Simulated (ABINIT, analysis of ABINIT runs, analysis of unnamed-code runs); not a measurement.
# Substitutional N in diamond: charge-transition level, PBE (ABINIT), part 3 of 4

How near does this set-up come to the measured charge-transition level? Subject: substitutional N in diamond. Set-up: PBE, JTH 2.0 PBE, 64-site cell, measured lattice, k: the zone centre alone then 2x2x2 shifted, started with the impurity moved along one bond, dielectric constants 5.7 and 5.7 (handbook). The model is a cell of 64 host atoms with 1 C taken out and 1 N put in. The level is the Fermi energy at which two charge states have equal formation energy, after a correction for the images of the charge. The measured lattice removes the functional's error in the volume.

ABINIT 10.8.3; PBE, JTH 2.0 PBE, 64-site cell, measured lattice, k: the zone centre alone then 2x2x2 shifted, started with the impurity moved along one bond, dielectric constants 5.7 and 5.7 (handbook).

So far: Set-up; Relaxation, charge +1; Single point, charge +1.

## 4. Relaxation, charge 0

Level of this step: ABINIT plane-wave DFT, PBE, JTH 2.0 PBE potentials; relaxation of all atoms of a defect supercell (ABINIT).

The input, run.abi:

```
# substitutional N in diamond
acell 3*1.0 Angstrom
rprim
     7.133480005    0.000000000    0.000000000
     0.000000000    7.133480005    0.000000000
     0.000000000    0.000000000    7.133480005
natom 64
ntypat 2
znucl 6 7
typat 1 1 1 1 1 1 1 2 1 1 1 1 1 1 1 1 1 1 1 1 1 1 1 1 1 1 1 1 1 1 1 1 1 1 1 1 1 1 1 1 1 1 1 1 1 1 1 1 1 1 1 1 1 1 1 1 1 1 1 1 1 1 1 1
xred
    -0.000081607    0.001326064    0.247531090
    -0.002224144    0.248905208   -0.001309672
[... 1 atom line left out ...]
     0.252601438    0.250827673    0.250638831
[... 1 atom line left out ...]
     0.123622879    0.373455497    0.126891738
[... 1 atom line left out ...]
     0.399754328    0.397106673    0.400986542
[... 5 atom lines left out ...]
     0.125767669    0.373279507    0.622923653
     0.372343948    0.124438224    0.624299701
[... 7 atom lines left out ...]
     0.372469895    0.625138223    0.126200036
[... 3 atom lines left out ...]
     0.250393539    0.497246948    0.499644389
[... 9 atom lines left out ...]
     0.625222214    0.126456124    0.377385571
[... 4 atom lines left out ...]
     0.500954943    0.252622062    0.500271112
[... 3 atom lines left out ...]
     0.626471720    0.376387048    0.623058155
[... 2 atom lines left out ...]
     0.500187223    0.502284770    0.248385875
[... 3 atom lines left out ...]
     0.624442240    0.624631760    0.377722853
[... 10 atom lines left out ...]
     0.877563170    0.875916496    0.875671433
pseudos "C.xml, N.xml"
ecut 23.0
pawecutdg 46.0
kptopt 0
nkpt 1
kpt 0 0 0
nsym 1
chkprim 0
maxnsym 12000
nband 136
nsppol 2
spinat
  0 0 0.00  0 0 0.00  0 0 0.00  0 0 0.00  0 0 0.00  0 0 0.00  0 0 0.00  0 0 0.25  0 0 0.00  0 0 0.00  0 0 0.00  0 0 0.00
  0 0 0.00  0 0 0.00  0 0 0.00  0 0 0.00  0 0 0.00  0 0 0.00  0 0 0.00  0 0 0.00  0 0 0.00  0 0 0.00  0 0 0.00  0 0 0.00
  0 0 0.00  0 0 0.00  0 0 0.25  0 0 0.00  0 0 0.00  0 0 0.00  0 0 0.00  0 0 0.00  0 0 0.00  0 0 0.00  0 0 0.00  0 0 0.00
  0 0 0.00  0 0 0.00  0 0 0.00  0 0 0.00  0 0 0.00  0 0 0.25  0 0 0.00  0 0 0.00  0 0 0.00  0 0 0.00  0 0 0.00  0 0 0.00
  0 0 0.25  0 0 0.00  0 0 0.00  0 0 0.00  0 0 0.00  0 0 0.00  0 0 0.00  0 0 0.00  0 0 0.00  0 0 0.00  0 0 0.00  0 0 0.00
  0 0 0.00  0 0 0.00  0 0 0.00  0 0 0.00
spinmagntarget 1.0
occopt 3
tsmear 0.01 eV
nstep 100
diemac 4.0
tolrff 0.02
ionmov 22
ntime 70
tolmxf 3.9e-04
paral_kgb 1
npband 4
npfft 1
np_spkpt 1
bandpp 34
wfoptalg 114
iomode 3
prtwf 0
prteig 0
prtebands 0
prtden 0
```

Started as:

```console
$ OMP_NUM_THREADS=1 mpirun -n 4 abinit run.abi > run.log
```

Numbers of over 12 decimals in the logs are rounded to 6 here.

The program printed:

```text
Symmetries : space group P1 (#  1); Bravais aP (primitive triclinic)
================================================================================
 Values of the parameters that define the memory need of the present run
     intxc =       0    ionmov =      22      iscf =      17    lmnmax =       8
     lnmax =       4     mgfft =      60  mpssoang =       2    mqgrid =    4116
     natom =      64  nloc_mem =       2    nspden =       2   nspinor =       1
    nsppol =       2      nsym =       1    n1xccc =       1    ntypat =       2
    occopt =       3   xclevel =       2
-    mband =         136        mffmem =           1         mkmem =           1
       mpw =        1621          nfft =      216000          nkpt =           1
Pmy_natom=        16
 PAW method is used; the additional fine FFT grid is defined by:
   mgfftf=        90    nfftf =    729000
================================================================================
  Rough estimation (10% accuracy) of disk space for files :
_ WF disk file :      6.730 Mbytes ; DEN or POT disk file :     11.126 Mbytes.
================================================================================

--------------------------------------------------------------------------------
------------- Echo of variables that govern the present computation ------------
--------------------------------------------------------------------------------
-
- outvars: echo of selected default values
-   iomode0 =  0 , fftalg0 =312 , wfoptalg0 = 10
-
- outvars: echo of global parameters not present in the input file
-  max_nthreads =    1
-
 -outvars: echo values of preprocessed input variables --------
-          iomode           3
            acell      1.8897261259E+00  1.8897261259E+00  1.8897261259E+00 Bohr
              amu      1.20110000E+01  1.40067400E+01
           bandpp          34
          chkprim           0
     densfor_pred           6
           diemac      4.00000000E+00
             ecut      2.30000000E+01 Hartree
-          fftalg         312
           ionmov          22
           istwfk        2
              ixc     -101130
           kptopt           0
          maxnsym    ***
            natom          64
            nband         136
            ngfft          60      60      60
          ngfftdg          90      90      90
             nkpt           1
-          npband           4
           nspden           2
           nsppol           2
            nstep         100
             nsym           1
            ntime          70
           ntypat           2
              occ      1.000000  1.000000  1.000000  1.000000  1.000000  1.000000
                       1.000000  1.000000  1.000000  1.000000  1.000000  1.000000
                       1.000000  1.000000  1.000000  1.000000  1.000000  1.000000
                       1.000000  1.000000  1.000000  1.000000  1.000000  1.000000
                       1.000000  1.000000  1.000000  1.000000  1.000000  1.000000
                       1.000000  1.000000  1.000000  1.000000  1.000000  1.000000
                       1.000000  1.000000  1.000000  1.000000  1.000000  1.000000
                       1.000000  1.000000  1.000000  1.000000  1.000000  1.000000
                       1.000000  1.000000  1.000000  1.000000  1.000000  1.000000
                       1.000000  1.000000  1.000000  1.000000  1.000000  1.000000
                       1.000000  1.000000  1.000000  1.000000  1.000000  1.000000
                       1.000000  1.000000  1.000000  1.000000  1.000000  1.000000
                       1.000000  1.000000  1.000000  1.000000  1.000000  1.000000
                       1.000000  1.000000  1.000000  1.000000  1.000000  1.000000
                       1.000000  1.000000  1.000000  1.000000  1.000000  1.000000
                       1.000000  1.000000  1.000000  1.000000  1.000000  1.000000
                       1.000000  1.000000  1.000000  1.000000  1.000000  1.000000
[...]
0.000000  0.000000  0.000000  0.000000
[...]
0.000000  0.000000  0.000000  0.000000
           occopt           3
        optforces           1
        paral_kgb           1
        pawecutdg      4.60000000E+01 Hartree
           prtden           0
        prtebands           0
           prteig           0
            prtwf           0
            rprim      7.1334800050E+00  0.0000000000E+00  0.0000000000E+00
                       0.0000000000E+00  7.1334800050E+00  0.0000000000E+00
                       0.0000000000E+00  0.0000000000E+00  7.1334800050E+00
          spgroup           1
           spinat      0.0000000000E+00  0.0000000000E+00  0.0000000000E+00
                       0.0000000000E+00  0.0000000000E+00  0.0000000000E+00
                       0.0000000000E+00  0.0000000000E+00  0.0000000000E+00
                       0.0000000000E+00  0.0000000000E+00  0.0000000000E+00
                       0.0000000000E+00  0.0000000000E+00  0.0000000000E+00
                       0.0000000000E+00  0.0000000000E+00  0.0000000000E+00
                       0.0000000000E+00  0.0000000000E+00  0.0000000000E+00
                       0.0000000000E+00  0.0000000000E+00  2.5000000000E-01
                       0.0000000000E+00  0.0000000000E+00  0.0000000000E+00
                       0.0000000000E+00  0.0000000000E+00  0.0000000000E+00
                       0.0000000000E+00  0.0000000000E+00  0.0000000000E+00
                       0.0000000000E+00  0.0000000000E+00  0.0000000000E+00
                       0.0000000000E+00  0.0000000000E+00  0.0000000000E+00
                       0.0000000000E+00  0.0000000000E+00  0.0000000000E+00
                       0.0000000000E+00  0.0000000000E+00  0.0000000000E+00
[...]
spinmagntarget      1.00000000E+00
           tolmxf      3.90000000E-04
           tolrff      2.00000000E-02
           tsmear      3.67493222E-04 Hartree
            typat      1  1  1  1  1  1  1  2  1  1  1  1  1  1  1  1  1  1  1  1
                       1  1  1  1  1  1  1  1  1  1  1  1  1  1  1  1  1  1  1  1
                       1  1  1  1  1  1  1  1  1  1  1  1  1  1  1  1  1  1  1  1
                       1  1  1  1
           useylm           1
         wfoptalg         114
           xangst     -5.8214190277E-04  9.4594510294E-03  1.7657580811E+00
[...]
xcart     -1.1000887626E-03  1.7875771747E-02  3.3367991779E+00
[...]
xred     -8.1607000000E-05  1.3260640000E-03  2.4753109000E-01
[...]
Fermi (or HOMO) energy (hartree) =   0.39314   Average Vxc (hartree)=  -0.48978
 Magnetization (Bohr magneton)=  1.00000000E+00
 Total spin up =  1.29000000E+02   Total spin down =  1.28000000E+02
 Eigenvalues (hartree) for nkpt=   1  k points, SPIN UP:
 kpt#   1, nband=136, wtk=  1.00000, kpt=  0.0000  0.0000  0.0000 (reduced coord)
[...]
occupation numbers for kpt#   1
[...]
Eigenvalues (hartree) for nkpt=   1  k points, SPIN DOWN:
 kpt#   1, nband=136, wtk=  1.00000, kpt=  0.0000  0.0000  0.0000 (reduced coord)
[...]
occupation numbers for kpt#   1
[...]
1.00000    1.00000    1.00000    1.00000    1.00000    1.00000    1.00000    1.00000
   1.00000    1.00000    1.00000    1.00000    1.00000    1.00000    1.00000    1.00000
   1.00000    1.00000    1.00000    1.00000    1.00000    1.00000    1.00000    1.00000
   1.00000    1.00000    1.00000    1.00000    1.00000    1.00000    1.00000    1.00000
   1.00000    1.00000    1.00000    1.00000    1.00000    1.00000    1.00000    1.00000
   1.00000    1.00000    1.00000    1.00000    1.00000    1.00000    1.00000    1.00000
   1.00000    1.00000    1.00000    1.00000    1.00000    1.00000    1.00000    1.00000
   0.00000    0.00000    0.00000    0.00000    0.00000    0.00000    0.00000    0.00000

iteration_state     : {dtset: 1, itime: 8, icycle: 1, }
comment             : Components of total free energy in Hartree
kinetic             :  2.25250345437389E+02
hartree             :  3.26935335029671E+01
xc                  : -1.39551791260795E+02
Ewald energy        : -4.12085091330353E+02
psp_core            :  2.92365490763485E+01
local_psp           : -1.55853542688747E+02
PAW spherical_terms :  4.88499303919824E+01
internal            : -3.71460066871208E+02
'-kT*entropy'       :  3.20307222218894E-15
total_energy        : -3.71460066871208E+02
total_energy_eV     : -1.01079433545904E+04

iteration_state     : {dtset: 1, itime: 8, icycle: 1, }
comment             : '"Double-counting" decomposition of free energy'
band_energy         :  1.22254299419614E+01
Ewald energy        : -4.12085091330353E+02
psp_core            :  2.92365490763485E+01
xc_dc               : -2.69095491364246E+01
PAW spherical_terms :  2.60725914632286E+01
internal            : -3.71460069985239E+02
'-kT*entropy'       :  3.20307222218894E-15
total_energy_dc     : -3.71460069985239E+02
total_energy_dc_eV  : -1.01079434393275E+04

iteration_state     : {dtset: 1, itime: 8, icycle: 1, }
comment             : 'Components of total free energy, including PAW core contributions'
Total energy        : -2.45467684332361E+03
Total energy DC     : -2.45467684643765E+03
Total energy (eV)   : -6.67951596927443E+04
Total energy DC (eV): -6.67951597774814E+04

 rms coord change=  3.4669E-03   atom, delta coord (reduced):
[...]
60        0.000405873422      0.000763168110     -0.002303712113
    61        0.002769849395     -0.000831962505      0.002448008056
    62        0.003077441272      0.003124887349      0.000859568421
    63       -0.000255473359      0.002279635918      0.001725425329
    64       -0.002435212987     -0.000631521546     -0.000643173700

 Cartesian components of stress tensor (hartree/bohr^3)
  sigma(1 1)= -1.81657778E-04  sigma(3 2)= -1.04756000E-04
  sigma(2 2)= -1.81679114E-04  sigma(3 1)= -1.04693291E-04
  sigma(3 3)= -1.81755128E-04  sigma(2 1)= -1.04606938E-04

-Cartesian components of stress tensor (GPa)         [Pressure=  5.3457E+00 GPa]
- sigma(1 1)= -5.34455635E+00  sigma(3 2)= -3.08202793E+00
- sigma(2 2)= -5.34518409E+00  sigma(3 1)= -3.08018297E+00
- sigma(3 3)= -5.34742049E+00  sigma(2 1)= -3.07764236E+00

== END DATASET(S) ==============================================================
================================================================================

 -outvars: echo values of variables after computation  --------
-          iomode           3
            acell      1.8897261259E+00  1.8897261259E+00  1.8897261259E+00 Bohr
              amu      1.20110000E+01  1.40067400E+01
           bandpp          34
          chkprim           0
     densfor_pred           6
           diemac      4.00000000E+00
             ecut      2.30000000E+01 Hartree
           etotal     -3.7146006999E+02
            fcart     -8.6021374178E-05 -1.9916601895E-05 -9.0929534635E-05
[...]
-          fftalg         312
           ionmov          22
           istwfk        2
              ixc     -101130
           kptopt           0
          maxnsym    ***
            natom          64
            nband         136
            ngfft          60      60      60
          ngfftdg          90      90      90
             nkpt           1
-          npband           4
           nspden           2
           nsppol           2
            nstep         100
             nsym           1
            ntime          70
           ntypat           2
              occ      1.000000  1.000000  1.000000  1.000000  1.000000  1.000000
[...]
0.000000  0.000000  0.000000  0.000000
[...]
1.000000  1.000000  1.000000  1.000000  1.000000  1.000000
                       1.000000  1.000000  1.000000  1.000000  1.000000  1.000000
                       1.000000  1.000000  1.000000  1.000000  1.000000  1.000000
                       1.000000  1.000000  1.000000  1.000000  1.000000  1.000000
                       1.000000  1.000000  1.000000  1.000000  1.000000  1.000000
                       1.000000  1.000000  1.000000  1.000000  1.000000  1.000000
                       1.000000  1.000000  1.000000  1.000000  1.000000  1.000000
                       1.000000  1.000000  0.000000  0.000000  0.000000  0.000000
                       0.000000  0.000000  0.000000  0.000000
           occopt           3
        optforces           1
        paral_kgb           1
        pawecutdg      4.60000000E+01 Hartree
           prtden           0
        prtebands           0
           prteig           0
            prtwf           0
            rprim      7.1334800050E+00  0.0000000000E+00  0.0000000000E+00
[...]
spgroup           1
           spinat      0.0000000000E+00  0.0000000000E+00  0.0000000000E+00
[...]
spinmagntarget      1.00000000E+00
           strten     -1.8165777810E-04 -1.8167911449E-04 -1.8175512804E-04
[...]
tolmxf      3.90000000E-04
           tolrff      2.00000000E-02
           tsmear      3.67493222E-04 Hartree
            typat      1  1  1  1  1  1  1  2  1  1  1  1  1  1  1  1  1  1  1  1
                       1  1  1  1  1  1  1  1  1  1  1  1  1  1  1  1  1  1  1  1
                       1  1  1  1  1  1  1  1  1  1  1  1  1  1  1  1  1  1  1  1
                       1  1  1  1
           useylm           1
         wfoptalg         114
           xangst     -1.6684708689E-02 -1.5762477066E-02  1.7807775036E+00
[...]
xcart     -3.1529529912E-02 -2.9786764721E-02  3.3651817730E+00
[...]
xred     -2.3389297618E-03 -2.2096476131E-03  2.4963657322E-01
[...]
5.0116588926E-01  5.0129625323E-01  7.5206268536E-01
                       5.0114085150E-01  7.5233599699E-01  5.0103682511E-01
                       7.5218533611E-01  5.0129311271E-01  5.0103636902E-01
                       7.5058776442E-01  7.5075988911E-01  7.5049405989E-01
                       6.2559357740E-01  6.2573186350E-01  8.7662404606E-01
                       6.2558179527E-01  8.7690769935E-01  6.2547119942E-01
                       8.7673352364E-01  6.2574537692E-01  6.2548020733E-01
                       8.7512795701E-01  8.7528497445E-01  8.7502825930E-01
            znucl        6.00000    7.00000

================================================================================
[key lines of the parts left out:]
pressure_GPa:   5.3457E+00
```

The steps of the relaxation:

```
step  energy less that of the first step (eV)
   0                                   0.0000
   1                                  -0.9778
   2                                  -1.4545
   3                                  -1.5521
   4                                  -1.5844
   5                                  -1.5971
   6                                  -1.5988
   7                                  -1.5994
```

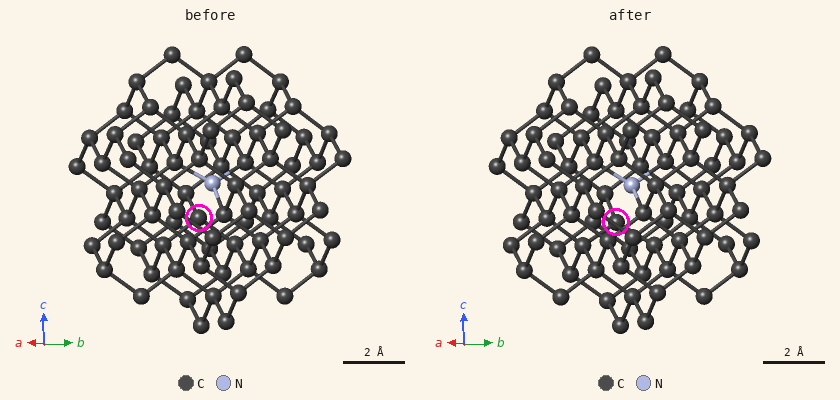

Before and after: the atoms that start within 5 Å of the centre. C4, which moves most, is ringed if it is among them.

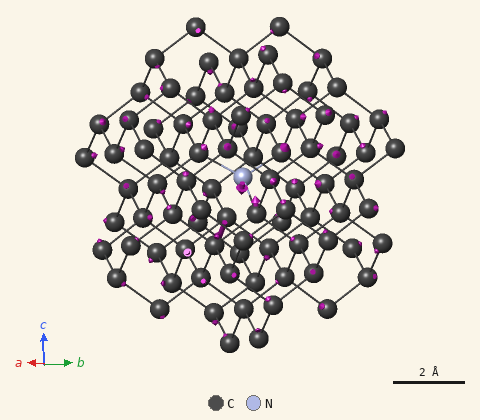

Displacements in the relaxation near the centre, exaggerated; the longest in the cell stands for 0.25 Å.

The atoms that moved most (Å):

```
atom      dx      dy      dz  length
  C4  -0.155  -0.141  -0.142   0.253
  N8  -0.054  -0.034  -0.063   0.090
 C27   0.044   0.042   0.023   0.065
 C49   0.020   0.006   0.058   0.061
  C7  -0.042  -0.010  -0.011   0.044
 C21   0.040  -0.010  -0.001   0.041
 C38  -0.018   0.004   0.036   0.040
 C59   0.034   0.017   0.005   0.038
```

Neighbours of N8 at the end:

```
atom  distance (Å)
 C42         1.478
 C27         1.478
 C49         1.478
  C4         1.994
 C46         2.379
 C31         2.379
 C53         2.380
 C14         2.510
 C15         2.511
 C21         2.511
 C37         2.511
 C23         2.511
 C38         2.511
```

Read from the output:

```yaml
total_moment: 1 μB
```

From the first step to the last the energy fell by 1.599 eV, and the largest move was 0.25 Å (C4).

[end of part 3 of 4]

[Logs are printed without paths, hosts, clocks, repeated set-up lines and the standing remarks that a program may print on its own settings, such as how far it seeks lower states.]

[Hosts, paths, dates, database ids (printed as entryN), source tags and the programs' standing remarks are cut or masked in the printed files.]

[For some hosts the program warned that the k-mesh of the response run may be too coarse for force constants and the static dielectric constant; such warnings are not shown here.]
